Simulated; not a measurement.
# A point defect in MgO: what the electrons do

Supercell: a = 8.95 Å, b = 8.95 Å, c = 8.95 Å, α = 60.00°, β = 60.00°, γ = 60.00°.

All numbers below come from an electronic-structure code, DFT PBE, scalar-relativistic, plane waves, PAW.

Core electrons are frozen (PAW), so the maps are meaningful between the atoms, not at the nuclei.

### 1. The defect

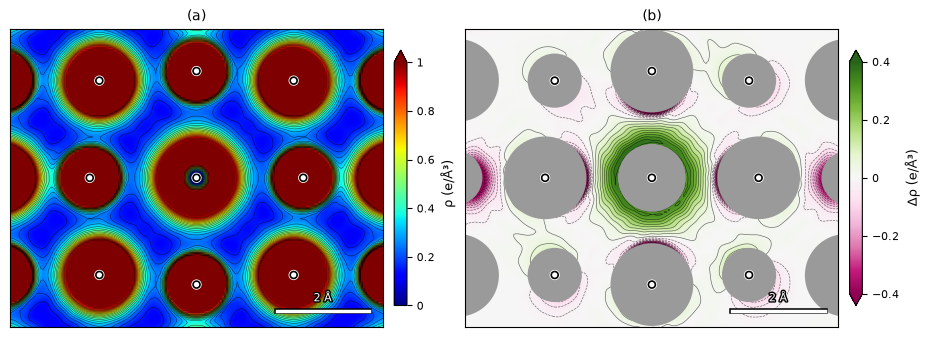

A point defect in MgO, in a 54-site supercell (relaxed): (a) valence pseudo-density and (b) its difference from the perfect crystal, on a plane through the defect site (centre) and two of its neighbours; periodic copies of the defect may show near the edges. Circles mark nuclei; grey discs cover the cores in (b).

Host space group Fm-3m; k mesh 2×2×2, Gaussian smearing of 0.05 eV; spin-polarised. Periodic copies of the defect are only 8.9 Å apart, so its states may overlap. The defect started at one place with small seeded moments; other sites and spin states weren't tried.

Q: Which defect is it: interstitial H, Cl on an oxygen site or an oxygen vacancy?

A: Cl on an oxygen site: the site holds an atom whose density differs from that of its host twins. Counted by group (filled d shells left out), the cell holds 1 valence electron more than the perfect one, and no moment. The electron count is odd, yet no moment remains: both spins share partly filled bands (by smearing, or filled at some k-points only), which isn't shown to be the ground state.

### 2. States near the Fermi level

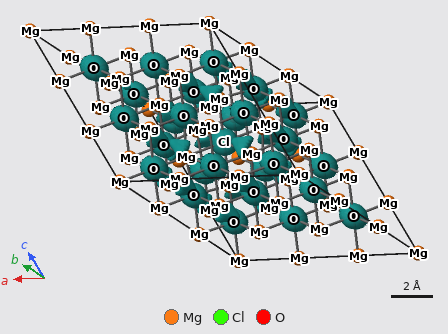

Cl on an oxygen site in MgO (54-site supercell, relaxed). Density of the Kohn–Sham states between −0.25 and +0.25 eV from the Fermi level, scaled to one electron: teal surface at 0.003 1/Å³, in the supercell (defect at the centre) seen at an oblique angle.

Q: Describe this state.

A: The summed density of these states is spread over much of the cell: under 10 % lies on the seven atoms within 2.4 Å of the site, out of 54.
Shares are sums over atomic cells sized by the Bader volumes.
Projected on a minimal set of atomic orbitals, a measure other than the cells, its character is Mg 3s (55 %), O 2s (30 %) and O 2p (15 %).
The window holds 2.0 one-electron states a cell.
The perfect supercell's gap on this k mesh is 4.7 eV (semilocal functionals narrow gaps, and a coarse mesh can miss the band edges).
The defect cell has no gap at its Fermi level, and these states belong to a host band.

### 3. Changing the charge

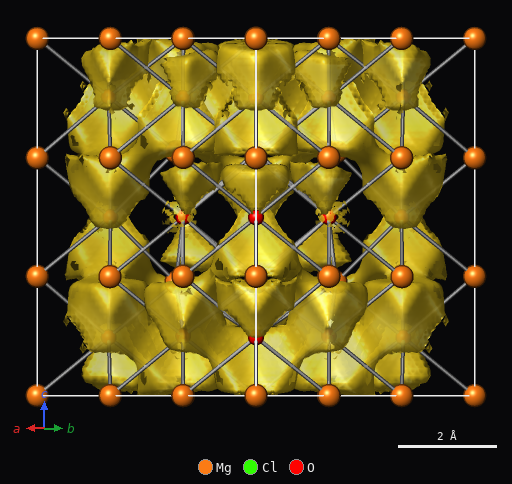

Cl on an oxygen site in MgO (54-site supercell, charge +1 at the neutral defect's positions). Change of density from the neutral defect, for each electron removed, positive where density is lost: yellow surfaces at +0.003, none at −0.003 1/Å³, in the supercell (defect at the centre) seen along [110] (the regions close to the nuclei are left out). Cores are masked to 0.9 Å (Mg), 0.7 Å (Cl) and 0.6 Å (O).

Host space group Fm-3m; k mesh 2×2×2, Gaussian smearing of 0.05 eV; spin-polarised; the charge is compensated by a uniform background, with no correction for the cell's size. Periodic copies of the defect are only 8.9 Å apart, so its states may overlap. The defect started at one place with small seeded moments; other sites and spin states weren't tried.

Q: Where does the charge come from or go?

A: The map is the change of the whole density, so it holds the host's screening as well as the carrier: under 10 % of it stands above the even share that like atoms far from the site hold, and under 10 % lies on the seven atoms within 2.4 Å of the site, out of 54. Shares are sums over atomic cells sized by the Bader volumes. Neither charge state keeps a moment in this calculation; in the one with an odd electron count both spins share partly filled bands, which isn't shown to be the ground state. The neutral cell has no gap at its Fermi level: its highest electrons sit in a partly filled band, so moments needn't be whole; PBE's narrow gaps, its spreading of carriers and the small cell can add to this.

Cost: 5 timed runs behind this (inputs of 54 atoms) took 2.8 to 91 s of wall time each (median 72 s), on 4 threads of Intel Xeon 6975P-C (Granite Rapids). Launch command: `dft run input.yaml --threads 4 --pin off --max-ram 10240MiB --backend cpu --events-out ev --progress --plain --runs-dir out`. The machines were shared, and the program was a development build.
